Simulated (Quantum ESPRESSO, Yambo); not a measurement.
A series of runs on CdWO4 (P2/c).

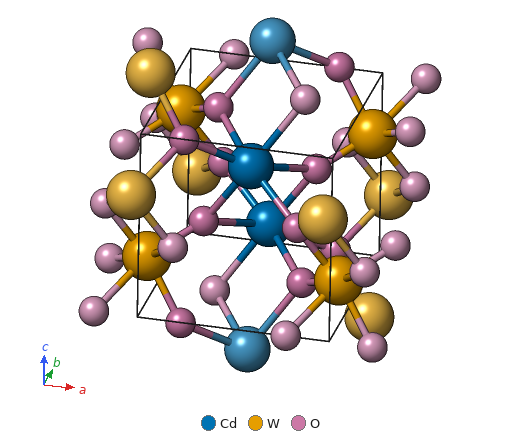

The structure (cadmium blue, tungsten orange, oxygen pink). Some periodic images of atoms are drawn too.

```xyz
12
Lattice="5.0400 0.0000 0.0000 0.0000 5.8701 0.0000 -0.1310 0.0000 5.0824" Properties=species:S:1:pos:R:3 pbc="T T T"
Cd    2.4873    4.0932    1.2706
Cd    2.4218    1.7769    3.8118
W    -0.0327    1.0481    1.2706
W    -0.0982    4.8220    3.8118
O     0.8926    0.5606    4.8303
O     3.9510    0.5606    2.7933
O     4.0164    5.3095    0.2521
O     0.9581    5.3095    2.2891
O     1.1694    2.1737    1.9511
O     3.8051    2.1737    0.5901
O     3.7396    3.6964    3.1313
O     1.1039    3.6964    4.4923
```

The cell and positions come from the Crystallography Open Database and are kept as given unless a step says otherwise. Spin-orbit coupling is left out unless a run names it.

Gaps on the mesh. One mesh (4×2×2), Godby-Needs plasmon pole, 216 bands in every cell; hydrostatic strain per length. Fractional positions are the same in all cells, though this structure has free coordinates, so these are clamped-ion slopes. Program: Yambo 5.3.0.

```tsv
run	strain (%)	LDA gap (eV)	G0W0 gap (eV)
-2 %	-2	3.220	5.105
+0 %	0	2.998	4.802
+1 %	1	2.885	4.647
+2 %	2	2.772	4.491
```

**Question.** Fit the last column against the strain by a parabola and predict the withheld run, -1 % (strain = -1). How good is the prediction?

A parabola y = a + b x + c x² by least squares on 4 rows; the slopes between neighbouring rows, -0.1513, -0.1550 and -0.1566 eV per %, show how far the series bends.

G0W0: 4.802 −0.1536 x −0.00110 x² eV, with an r.m.s. residual of 0.000 eV. It predicts 4.955 eV; the run gave 4.955 eV, a miss of +0.000 eV, 0 % of the range of the series. The prediction is good.

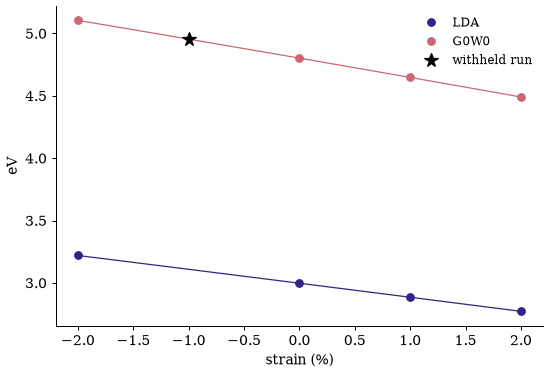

The fit and the withheld run.

At zero strain the slopes are −112 (LDA) and −154 (G0W0) meV per %. A change of 1 % in length is 3 % in volume, so the volume deformation potential of this gap is -5.12 eV in G0W0.

Limits: not at the basis limit; d shell near the gap, gap tends to lie low; no spin-orbit coupling; coarse k mesh.

Wall times in the study that this comes from, which may hold more runs than are used here (LDA, CdWO4, 12 atoms, cutoff 94 Ry), on shared hosts:

| program | run | k-mesh | bands | hardware | runs | wall time |
| --- | --- | --- | --- | --- | --- | --- |
| Quantum ESPRESSO's pw.x | SCF | 4×4×4 | – | 8 MPI ranks of AMD EPYC 7R43 (Zen 3) | 5 | 2.1 to 2.9 min each |
| Quantum ESPRESSO's pw.x | states at fixed density | 4×2×2 | 216 | 8 MPI ranks of AMD EPYC 7R43 (Zen 3) | 5 | 62 to 78 s each |

Each time is that of one step. Some steps read the files of earlier runs, which need not all be listed here.

[Paths, hosts, dates, memory and timing lines, banners, echoed tables and standing remarks are left out of the program output.]

[Logs are printed without paths, hosts, clocks, repeated set-up lines and the standing remarks that a program may print on its own settings, such as how far it seeks lower states.]

[Runs of the session that timed out or met a known fault of the program may be left out.]

[Hosts, paths, dates, database ids (printed as entryN), source tags and the programs' standing remarks are cut or masked in the printed files.]

[This study's Quantum ESPRESSO runs used version 7.5.]
